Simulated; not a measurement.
# AlFe: which magnetic order is lowest

Does AlFe prefer parallel or opposed moments?

Calculated with an electronic-structure code; PBE; plane-wave spin-polarised DFT, collinear, default PAW files, self-consistent single point.

### Step 1. Set-up

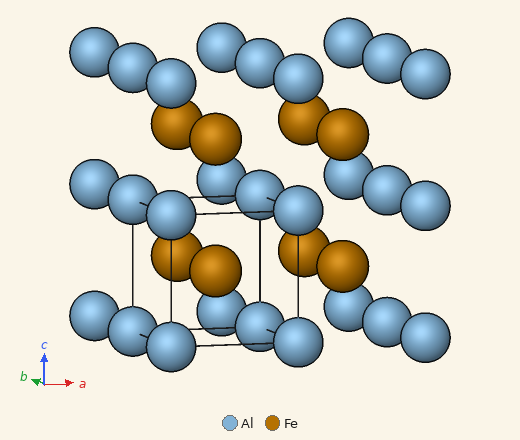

The cell as given, slightly off an axis (aluminium light blue, iron orange). 2×2×2 cells are drawn. Some periodic images of atoms are drawn too.

### Step 2. Start 1: ferro +

The density is converged from the given moments; the state reached depends on that start.

All moments start parallel, the simplest order.

Input file input.yaml:

```yaml
crystal:
  lattice:
    - [2.91, 0.0, 0.0]
    - [0.0, 2.91, 0.0]
    - [0.0, 0.0, 2.91]
  atoms:
    - { symbol: Al, position: [0.0, 0.0, 0.0] }
    - { symbol: Fe, position: [0.5, 0.5, 0.5], spin: 2.8 }
magnetization:
  spin_polarized: true
kpoints:
  mp_grid: { grid: [12, 12, 12] }
hamiltonian:
  xc: pbe
scf:
  occupations: { method: fermi_dirac, width: 0.1 }
  lower_state_search: "off"
checkpoint:
  write: ground.run
  compress: false
  write_wavefunctions: false
  write_every: 100000
```

On the command line:

```bash
> dft run input.yaml --threads 2 --pin off --max-ram 5120MiB --backend cpu --events-out ev --progress --plain --runs-dir out
```

Numbers of over 12 decimals in the logs are rounded to 6 here.

The program printed:

```text
Engine: dft, aarch64-unknown-linux-gnu
Pseudopotentials: kind: paw
Pseudopotential: Al, paw, valence charge 3, recommended cutoff 420 eV (normal), Al.paw
Pseudopotential: Fe, paw, valence charge 16, recommended cutoff 420 eV (normal), Fe.paw
Functional definition: PBE
  parameter kappa = 0.804
  parameter beta = 0.066725
  exchange = pbe_x(kappa = kappa, mu = beta*pi^2/3)
  correlation = pbe_c(beta = beta)
Crystal: 2 atoms, lattice volume = 24.642 Å³
Basis set: ecut = 420 eV, 461 PW (Γ)
Bands: 15, of which v1, the nominal top of the filled ones, is band 10 counted from 1 (9 counted from 0)
Symmetry: 48 space group operations
Space group: Pm-3m (ITA 221), of the structure as read, at distance tolerance 2.9e-5 Å
Magnetic group: BNS 221.92 (UNI 1594), of the structure as read, at distance tolerance 2.9e-5 Å
k-points: 84 of 1728
Non-local potential: Al, projectors of the file, l = 0: 2, l = 1: 2, l = 2: 1
Non-local potential: Fe, projectors of the file, l = 0: 3, l = 1: 2, l = 2: 3, l = 3: 1
PAW form: soft (Blöchl's): semilocal exchange-correlation on the pseudo side does not see the compensation charge
PAW one-centre angular grid: Al, 110 points (default); XC on 64 Gauss nodes
PAW one-centre angular grid: Fe, 590 points (default); XC on 64 Gauss nodes
Initial density: superposition of atomic densities (chi_scale 0.1, normalization cell)
Starting moments: Σ|m| = 2.8 μB on 1 of 2 sites
Initial wavefunctions: pseudopotential atomic-orbital guess
Functional: x = pbe(κ = 0.804, μ = 0.219515), c = pbe(β = 0.066725)
iter 1 solved again at ethr=2.90e-3 eV; its pass at ethr=3.10e-3 eV (dr2=5.50e-1 eV) is discarded
SCF iter   1: F=—  HF=-5018.471384 eV  |F-HF|=—  |Δ(HF+E_count)|=         —  Δρ=6.61e-2 (↑5.00e-2 ↓6.61e-2)  dr2=5.49e-1  dr2_m=7.03e-1  M=1.812 μB ∫|m|=2.022 μB  β_m=0.30  ethr=2.90e-3  ⟨swp⟩=1.0  Hψ=15209  notcnv=0
preconditioner: auto → none  [metal: Δε(μ)=0.001 eV  Ē_g=9.124 eV  σ=0.100 eV  W_gap=0.00  n_scr=6 (ndim 8)  ℏωp=24.8 eV  f_vac=0.000  D(μ)=2.96/eV (n_scr^D=32)  sad-step TF]
SCF iter   2: F=—  HF=-5018.491715 eV  |F-HF|=—  |Δ(HF+E_count)|=   2.03e-2  Δρ=5.46e-2 (↑5.46e-2 ↓4.06e-2)  dr2=2.29e-1  dr2_m=4.69e-1  M=1.736 μB ∫|m|=1.971 μB  β_m=0.30  ethr=2.89e-3  ⟨swp⟩=2.0  Hψ=3353  notcnv=0
SCF iter   3: F=—  HF=-5018.473032 eV  |F-HF|=—  |Δ(HF+E_count)|=   1.87e-2  Δρ=4.13e-2 (↑4.13e-2 ↓3.77e-2)  dr2=9.14e-2  dr2_m=3.37e-1  M=1.638 μB ∫|m|=1.897 μB  β_m=0.30  ethr=1.21e-3  ⟨swp⟩=2.0  Hψ=4308  notcnv=0  defer=14
SCF iter   4: F=—  HF=-5018.459903 eV  |F-HF|=—  |Δ(HF+E_count)|=   1.31e-2  Δρ=3.35e-2 (↑3.35e-2 ↓3.29e-2)  dr2=1.45e-3  dr2_m=2.48e-1  M=1.551 μB ∫|m|=1.829 μB  β_m=0.30  ethr=4.81e-4  ⟨swp⟩=2.0  Hψ=4343  notcnv=0  defer=14
SCF iter   5: F=—  HF=-5018.489211 eV  |F-HF|=—  |Δ(HF+E_count)|=   2.93e-2  Δρ=3.19e-2 (↑3.19e-2 ↓3.18e-2)  dr2=7.01e-4  dr2_m=2.28e-1  M=1.440 μB ∫|m|=1.734 μB  β_m=0.30  ethr=7.61e-6  ⟨swp⟩=2.6  Hψ=4628  notcnv=0  defer=14
SCF iter   6: F=—  HF=-5018.513439 eV  |F-HF|=—  |Δ(HF+E_count)|=   2.42e-2  Δρ=3.11e-2 (↑3.11e-2 ↓3.07e-2)  dr2=4.84e-4  dr2_m=2.15e-1  M=1.331 μB ∫|m|=1.636 μB  β_m=0.30  ethr=3.69e-6  ⟨swp⟩=2.4  Hψ=4097  notcnv=0  defer=14
SCF iter   7: F=—  HF=-5018.534886 eV  |F-HF|=—  |Δ(HF+E_count)|=   2.14e-2  Δρ=3.01e-2 (↑3.01e-2 ↓2.99e-2)  dr2=2.80e-4  dr2_m=2.03e-1  M=1.228 μB ∫|m|=1.539 μB  β_m=0.30  ethr=2.55e-6  ⟨swp⟩=2.2  Hψ=3840  notcnv=0  defer=15
SCF iter   8: F=—  HF=-5018.554398 eV  |F-HF|=—  |Δ(HF+E_count)|=   1.95e-2  Δρ=2.89e-2 (↑2.89e-2 ↓2.87e-2)  dr2=5.28e-5  dr2_m=1.87e-1  M=1.136 μB ∫|m|=1.447 μB  β_m=0.30  ethr=1.47e-6  ⟨swp⟩=2.1  Hψ=4071  notcnv=0  defer=14
SCF iter   9: F=—  HF=-5018.572075 eV  |F-HF|=—  |Δ(HF+E_count)|=   1.77e-2  Δρ=2.71e-2 (↑2.71e-2 ↓2.71e-2)  dr2=1.55e-6  dr2_m=1.66e-1  M=1.058 μB ∫|m|=1.363 μB  β_m=0.30  ethr=2.78e-7  ⟨swp⟩=2.1  Hψ=4375  notcnv=0  defer=14
[...]
SCF iter  15: F=—  HF=-5018.629489 eV  |F-HF|=—  |Δ(HF+E_count)|=   4.61e-3  Δρ=1.31e-2 (↑1.26e-2 ↓1.31e-2)  dr2=7.72e-5  dr2_m=3.72e-2  M=0.840 μB ∫|m|=1.057 μB  β_m=0.30  ethr=8.18e-9  ⟨swp⟩=3.0  Hψ=5101  notcnv=0  defer=13
Mixer restart at iter 15: flushing history
spin-set hold released at iteration 15 (site moments contracting): the magnetisation degrees of freedom join the quasi-Newton model from the next iteration; the mixer history was flushed
SCF iter  16: F=—  HF=-5018.632913 eV  |F-HF|=—  |Δ(HF+E_count)|=   3.42e-3  Δρ=1.11e-2 (↑1.11e-2 ↓1.10e-2)  dr2=1.78e-5  dr2_m=2.76e-2  M=0.825 μB ∫|m|=1.029 μB  β_m=0.36  ethr=8.18e-9  ⟨swp⟩=3.0  Hψ=5074  notcnv=0  defer=13
SCF iter  17: F=—  HF=-5018.641474 eV  |F-HF|=—  |Δ(HF+E_count)|=   8.56e-3  Δρ=7.59e-3 (↑2.56e-3 ↓7.59e-3)  dr2=5.45e-3  dr2_m=5.75e-3  M=0.776 μB ∫|m|=0.936 μB  β_m=0.42  ethr=8.18e-9  ⟨swp⟩=3.6  Hψ=6225  notcnv=0  defer=13
SCF iter  18: F=—  HF=-5018.643062 eV  |F-HF|=—  |Δ(HF+E_count)|=   1.59e-3  Δρ=1.57e-3 (↑1.57e-3 ↓9.87e-4)  dr2=4.50e-4  dr2_m=7.59e-5  M=0.733 μB ∫|m|=0.857 μB  β_m=0.54  ethr=8.18e-9  ⟨swp⟩=3.7  Hψ=6703  notcnv=0  defer=13
SCF iter  19: F=—  HF=-5018.643101 eV  |F-HF|=—  |Δ(HF+E_count)|=   3.87e-5  Δρ=6.58e-4 (↑6.58e-4 ↓4.67e-4)  dr2=6.54e-5  dr2_m=1.91e-5  M=0.730 μB ∫|m|=0.850 μB  β_m=0.76  ethr=8.18e-9  ⟨swp⟩=2.6  Hψ=4782  notcnv=0  defer=13
SCF iter  20: F=—  HF=-5018.643129 eV  |F-HF|=—  |Δ(HF+E_count)|=   2.85e-5  Δρ=6.09e-5 (↑6.09e-5 ↓3.41e-5)  dr2=7.85e-7  dr2_m=2.74e-7  M=0.728 μB ∫|m|=0.843 μB  β_m=0.83  ethr=8.18e-9  ⟨swp⟩=2.4  Hψ=4348  notcnv=0  defer=13
iter 21 did not close the SCF: its close was put off for a magnetic moment that had not settled (scf_convergence_deferred on its scf_iter line)
SCF iter  21: F=-5018.643130 eV  HF=-5018.643130 eV  |F-HF|=2.09e-11  |Δ(HF+E_count)|=   4.79e-7  Δρ=1.73e-5 (↑8.65e-6 ↓1.73e-5)  dr2=2.44e-8  dr2_m=3.34e-8  M=0.728 μB ∫|m|=0.842 μB  β_m=0.92  ethr=5.26e-10  ⟨swp⟩=1.2  Hψ=6793  notcnv=0
SCF iter  22: F=-5018.643130 eV  HF=-5018.643130 eV  |F-HF|=2.45e-9  |Δ(HF+E_count)|=   3.84e-8  Δρ=2.43e-6 (↑2.35e-6 ↓2.43e-6)  dr2=3.27e-9  dr2_m=4.14e-10  M=0.728 μB ∫|m|=0.842 μB  ethr=1.28e-10  ⟨swp⟩=1.0  Hψ=6691  notcnv=0
SCF 1 converged in 22 iterations: F = -5018.643130 eV  dr2 = 3.27e-9
  greatest PAW one-centre occupation: 1.001 electrons in one spin orbital (limit 2), on the Fe atom at site 1 (counted from 0), in its partial waves of l = 1
SCF converged after 22 iterations
Magnetization: 0.7275 μB (9.8638 up, 9.1362 down)
Absolute magnetization: 0.8417 μB (∫|ρ↑−ρ↓|, with the PAW one-centre terms)
Spin contamination: 0.0096 ħ² per cell (⟨S²⟩ above its minimum at these occupations)
Per-site moments (μB) at R_I (Å): [(-0.030571, 1.039555), (0.767264, 1.039555)]
Free energy (F): -5018.643130 eV
Harris-Foulkes:  -5018.643130 eV  (|F-HF|=2.45e-9)
Internal energy: -5018.568149 eV  (E = F + TS)
E sigma→0 (E₀):  -5018.605640 eV
Entropy (-TS):   -0.074981 eV (-37.490 meV/atom)
Fermi energy:    13.526740 eV
--- Per-component energies (eV) ---
  E_band       = -258.018801
  E_kinetic    = 379.969774
  E_local      = -2784.334619  (includes V_loc(G=0)·N_el)
  E_nonlocal   = 226.801105
  E_hartree    = 1202.612706
  E_xc         = -159.270418
  E_vxc        = -182.940676  (∫ρ·V_xc dr)
  E_paw        = -1833.586378  (= ΣΔE_a)
  E_vpaw       = -302.736583  (= ΣTr[D̂ρ^β])
  E_aug_tail   = 0.000783  (compensation charges beyond the density's cutoff)
  E_ewald      = -2050.761102
  E_smearing   = -0.074981  (= −TS)
  E_closure    = -0.000000  (closes the sum)
  Σ components = -5018.643130   (vs F -5018.643130, Δ=0.00e0)
```

Run time: 2.9 s. Hardware: 2 threads of Arm Neoverse V2, shared host; peak memory 0.29 GiB.

In the SCF lines HF is the Harris–Foulkes energy and dr2 the Hartree energy of the density residual, in eV; the loop may stop once dr2 is under the threshold and the program's other checks hold. Hψ counts applications of the Hamiltonian.

Site moment by atom:

```csv
atom,site moment (μB)
Al1,-0.031
Fe2,0.767
```

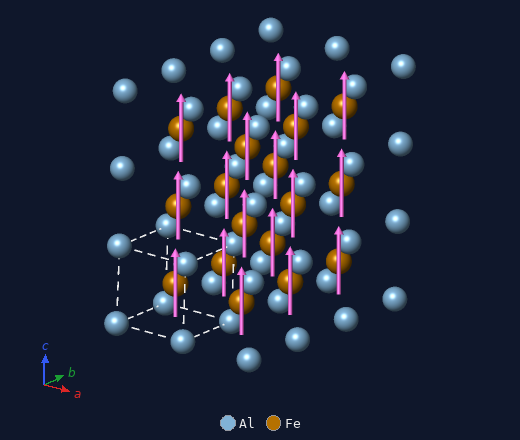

Site moment as arrows, the longest 0.767 μB. Up and down stand for the sign. Arrows give size and sign along the axis of quantisation, drawn up and down the page. 2×3×3 cells are drawn. Some periodic images of atoms are drawn too.

The run ends ferromagnetic, with moments up to 0.767 μB.

### Step 3. Start 2: antiferro q=(1/2,1/2,1/2) +−

Wavevectors q are in fractions of the reciprocal vectors of the first cell as typed.

Now an order with opposed moments, at the same cutoff and smearing.

The cell is doubled to 4 atoms to hold this order.

input.yaml, the sections that differ from step 2:

```yaml
crystal:
  lattice:
    - [5.82, 0.0, 0.0]
    - [2.91, 2.91, 0.0]
    - [2.91, 0.0, 2.91]
  atoms:
    - { symbol: Al, position: [0.0, 0.0, 0.0] }
    - { symbol: Al, position: [0.5, 0.0, 0.0] }
    - { symbol: Fe, position: [0.75, 0.5, 0.5], spin: 2.8 }
    - { symbol: Fe, position: [0.25, 0.5, 0.5], spin: -2.8 }
kpoints:
  mp_grid: { grid: [6, 12, 12] }
# magnetization, hamiltonian, scf, checkpoint: as in step 2
```

The program printed:

```text
[...]
Crystal: 4 atoms, lattice volume = 49.284 Å³
Basis set: ecut = 420 eV, 941 PW (Γ)
Bands: 27, of which v1, the nominal top of the filled ones, is band 19 counted from 1 (18 counted from 0)
[... 1 set-up line as in the run before ...]
[...]
k-points: 44 of 864
[...]
Starting moments: Σ|m| = 5.6 μB on 2 of 4 sites
Starting magnetic order: antiferromagnet; a translation exchanges its spin sublattices: spin-degenerate at every k-point
[...]
SCF iter   1: F=—  HF=-10036.859900 eV  |F-HF|=—  |Δ(HF+E_count)|=         —  Δρ=7.28e-2 (↑7.28e-2 ↓7.28e-2)  dr2=1.19e0  dr2_m=2.13e0  M=0.000 μB ∫|m|=3.741 μB  β_m=0.30  ethr=3.10e-3  ⟨swp⟩=5.0  Hψ=4893  notcnv=0
[...]
spin=Collinear: Kerker preconditioning applied to the charge; magnetization (m = ρ↑ − ρ↓) channel mixes plain (no charge-response kernel on spin).
SCF iter   2: F=—  HF=-10036.916007 eV  |F-HF|=—  |Δ(HF+E_count)|=   5.61e-2  Δρ=6.00e-2 (↑6.00e-2 ↓6.00e-2)  dr2=4.74e-1  dr2_m=1.45e0  M=0.000 μB ∫|m|=3.601 μB  β_m=0.30  ethr=3.10e-3  ⟨swp⟩=2.0  Hψ=1780  notcnv=0  defer=47
[...]
SCF iter  25: F=-10037.228600 eV  HF=-10037.228600 eV  |F-HF|=6.39e-9  |Δ(HF+E_count)|=   7.65e-9  Δρ=2.19e-6 (↑2.19e-6 ↓2.19e-6)  dr2=7.25e-9  dr2_m=2.81e-11  M=0.000 μB ∫|m|=0.000 μB  ethr=1.22e-10  ⟨swp⟩=1.0  Hψ=3076  notcnv=0
WARN: the starting moments were not kept: the SCF closed with an absolute magnetisation of 5.6e-5 μB, where they sum to 5.6 μB in size (2 sites). That is at most 0.1 of that sum. Measured as dr2_m measures the in/out step, that magnetisation stands 1.8e-9 eV from none, at or under the dr2_threshold of 1.0e-7 eV: it is no larger than a step whose dr2_m would equal this threshold. The system may hold no moment; this SC [...]
SCF 1 converged in 25 iterations: F = -10037.228600 eV  dr2 = 7.25e-9
[...]
SCF converged after 25 iterations
Magnetization: 0.0000 μB (19.0000 up, 19.0000 down)
Absolute magnetization: 0.0001 μB (∫|ρ↑−ρ↓|, with the PAW one-centre terms)
[...]
Per-site moments (μB) at R_I (Å): [(1.6491287174014802e-17, 1.039555), (-1.6491287174014796e-17, 1.039555), (-2.489600524629977e-5, 1.039555), (2.489600524629977e-5, 1.039555)]
Free energy (F): -10037.228600 eV
[...]
Internal energy: -10037.043362 eV  (E = F + TS)
E sigma→0 (E₀):  -10037.135981 eV
Entropy (-TS):   -0.185238 eV (-46.309 meV/atom)
Fermi energy:    13.380475 eV
[...]
```

Run time: 3.5 s. Hardware: 2 threads; peak memory 0.36 GiB; 6.8 s of CPU time.

The site moment vanishes on all atoms.

The run ends non-magnetic by the rule used here (no moment over 0.15 μB; the largest is 0.000), 14.4 meV an atom above the first run in free energy.

### Step 4. Start 3: antiferro q=(0,1/2,1/2) +−

A self-consistent run from these starting moments shows which magnetic state they lead to.

The cell is doubled to 4 atoms to hold this order.

This run holds the same structure in another cell (a 5.820 → 2.910 Å, b 4.115 → 5.820 Å, α 60.0 → 45.0°, β 45.0 → 90.0°, γ 45.0 → 90.0°).

input.yaml, the sections that differ from step 3:

```yaml
crystal:
  lattice:
    - [2.91, 0.0, 0.0]
    - [0.0, 5.82, 0.0]
    - [0.0, 2.91, 2.91]
  atoms:
    - { symbol: Al, position: [0.0, 0.0, 0.0] }
    - { symbol: Al, position: [0.0, 0.5, 0.0] }
    - { symbol: Fe, position: [0.5, 0.0, 0.5], spin: 2.8 }
    - { symbol: Fe, position: [0.5, 0.5, 0.5], spin: -2.8 }
kpoints:
  mp_grid: { grid: [12, 6, 12] }
# magnetization, hamiltonian, scf, checkpoint: as in step 3
```

The program printed:

```text
[...]
Crystal: 4 atoms, lattice volume = 49.284 Å³
Basis set: ecut = 420 eV, 961 PW (Γ)
Bands: 27, of which v1, the nominal top of the filled ones, is band 19 counted from 1 (18 counted from 0)
Symmetry: 16 space group operations
[...]
k-points: 112 of 864
[...]
Starting moments: Σ|m| = 5.6 μB on 2 of 4 sites
[...]
Absolute magnetization: 1.9355 μB (∫|ρ↑−ρ↓|, with the PAW one-centre terms)
[...]
Per-site moments (μB) at R_I (Å): [(-4.55577762559134e-17, 1.039555), (4.55577762559134e-17, 1.039555), (0.886346, 1.039555), (-0.886346, 1.039555)]
Free energy (F): -10037.254749 eV
[...]
Internal energy: -10037.085491 eV  (E = F + TS)
E sigma→0 (E₀):  -10037.170120 eV
Entropy (-TS):   -0.169257 eV (-42.314 meV/atom)
Fermi energy:    13.517290 eV
[...]
[key lines of the parts left out:]
SCF converged after 22 iterations
Magnetization: 0.0000 μB (19.0000 up, 19.0000 down)
```

Wall time 6.7 s (2 threads); peak memory 0.44 GiB; 13 s of CPU time.

Site moment by atom:

```csv
atom,site moment (μB)
Al1,0.000
Al2,0.000
Fe3,0.886
Fe4,-0.886
```

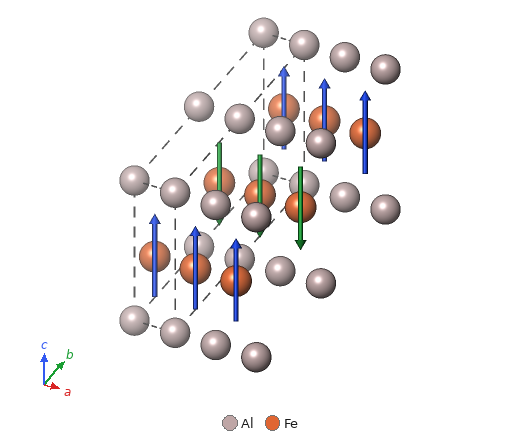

Site moment as arrows, the longest 0.886 μB. Up and down stand for the sign. Arrows give size and sign along the axis of quantisation, drawn up and down the page. The two directions have two colours. 3×1×1 cells are drawn. Some periodic images of atoms are drawn too.

The run ends antiferromagnetic, with moments up to 0.886 μB, 7.88 meV an atom above the first run in free energy.

### Step 5. Order 4, typed as antiferro q=(0,0,1/2) +−

This order needs a doubled cell of 4 atoms.

This run holds the same structure in another cell (b 5.820 → 2.910 Å, c 4.115 → 5.820 Å, α 45.0 → 90.0°).

input.yaml, the sections that differ from step 4:

```yaml
crystal:
  lattice:
    - [2.91, 0.0, 0.0]
    - [0.0, 2.91, 0.0]
    - [0.0, 0.0, 5.82]
  atoms:
    - { symbol: Al, position: [0.0, 0.0, 0.0] }
    - { symbol: Al, position: [0.0, 0.0, 0.5] }
    - { symbol: Fe, position: [0.5, 0.5, 0.25], spin: 2.8 }
    - { symbol: Fe, position: [0.5, 0.5, 0.75], spin: -2.8 }
kpoints:
  mp_grid: { grid: [12, 12, 6] }
# magnetization, hamiltonian, scf, checkpoint: as in step 4
```

The program printed:

```text
[...]
Crystal: 4 atoms, lattice volume = 49.284 Å³
Basis set: ecut = 420 eV, 943 PW (Γ)
Bands: 27, of which v1, the nominal top of the filled ones, is band 19 counted from 1 (18 counted from 0)
[... 1 set-up line as in the run before ...]
[...]
k-points: 112 of 864
[...]
Starting moments: Σ|m| = 5.6 μB on 2 of 4 sites
[...]
Absolute magnetization: 1.6123 μB (∫|ρ↑−ρ↓|, with the PAW one-centre terms)
[...]
Per-site moments (μB) at R_I (Å): [(-5.6872529669048295e-18, 1.039555), (1.3220396409858746e-18, 1.039555), (0.737419, 1.039555), (-0.737419, 1.039555)]
Free energy (F): -10037.258165 eV
[...]
Internal energy: -10037.092358 eV  (E = F + TS)
E sigma→0 (E₀):  -10037.175261 eV
Entropy (-TS):   -0.165808 eV (-41.452 meV/atom)
Fermi energy:    13.501018 eV
[...]
[key lines of the parts left out:]
SCF converged after 23 iterations
Magnetization: 0.0000 μB (19.0000 up, 19.0000 down)
```

The job ended after 6.5 s (2 threads; peak memory 0.43 GiB).

The run ends antiferromagnetic, with moments up to 0.737 μB, 7.02 meV an atom above the first run in free energy.

### Step 6. Energies of the orders

Lowest of the starts tried; no proof of the ground state; «order kept» is no where a typed moment turned over or fell under 0.15 μB. Ranking, by row:

```csv
typed order,final state,order kept,energy over the lowest (meV an atom),energy (meV a magnetic atom),largest moment (μB),net moment (μB a cell),atoms
ferro +,ferromagnetic,yes,0,0,0.767,0.728,2
"antiferro q=(0,0,1/2) +-",antiferromagnetic,yes,7.024,14.05,0.737,0,4
"antiferro q=(0,1/2,1/2) +-",antiferromagnetic,yes,7.878,15.76,0.886,0,4
"antiferro q=(1/2,1/2,1/2) +-",non-magnetic,no,14.41,28.83,0,0,4
```

### Step 7. Against a Heisenberg model

Couplings from a run on the lowest state (constrained moments), the nearest shells, then any above a tenth of the largest J:

```csv
pair,distance (Å),mean J (meV),range within the shell (meV)
Fe–Fe,2.91,2.11,0
Fe–Fe,4.12,-0.171,0
Fe–Fe,5.04,0.518,0
Fe–Fe,5.82,-0.548,0
Fe–Fe,6.51,-0.0260,0
Fe–Fe,7.13,0.0477,0
Fe–Fe,8.23,0.0958,0
Fe–Fe,8.73,-0.0799,0.12
```

With E = −Σ J e·e over ordered pairs, summed pair by pair out to 11.64 Å, the orders cost (meV a magnetic atom):

```csv
typed order,self-consistent,from the couplings
ferro +,0.0,0.0
"antiferro q=(0,0,1/2) +-",14.0,15.7
"antiferro q=(0,1/2,1/2) +-",15.8,13.0
```

### Step 8. What came out

- lowest state found: ferromagnetic (typed ferro +)
- largest site moment in that state: 0.767 μB
- net moment a cell in that state: 0.73 μB
- next state: antiferromagnetic, 14.0 meV a magnetic atom higher

In words: Of the runs that finished, the ferromagnetic state from the start «ferro +» lies lowest, with moments up to 0.767 μB, 14 meV a magnetic atom below the next, an antiferromagnetic state. 1 of 4 starts lost or turned typed moments, so their energies belong to the state reached, not the one typed. The couplings rank the orders otherwise than the self-consistent runs; why was not tested. These are free energies at a smearing of 0.1 eV; extrapolated to zero width the step to the next state is 18.0 meV a magnetic atom.

To bear in mind: Only free energies at a smearing of 0.1 eV are compared; with states at the Fermi level the differences shift at zero width. Only 4 distinct collinear end states were compared; further patterns, canted and longer-period orders are not in the ranking. The cell is a database entry; whether it is the phase that this substance takes at low temperature was not checked, so the results belong to this structure alone. The program's own search for lower states was off in the run that this rests on.

[Logs and program files are shortened in this print: banners, set-up blocks, solver, clock and traceback lines can be left out without a mark of their own.]

[Logs are printed without paths, hosts, clocks, repeated set-up lines and the standing remarks that a program may print on its own settings, such as how far it seeks lower states.]

[Hosts, paths, dates, database ids (printed as entryN), source tags and the programs' standing remarks are cut or masked in the printed files.]

[Where a cell is said to come from a database of computed structures, the database is the Materials Project.]
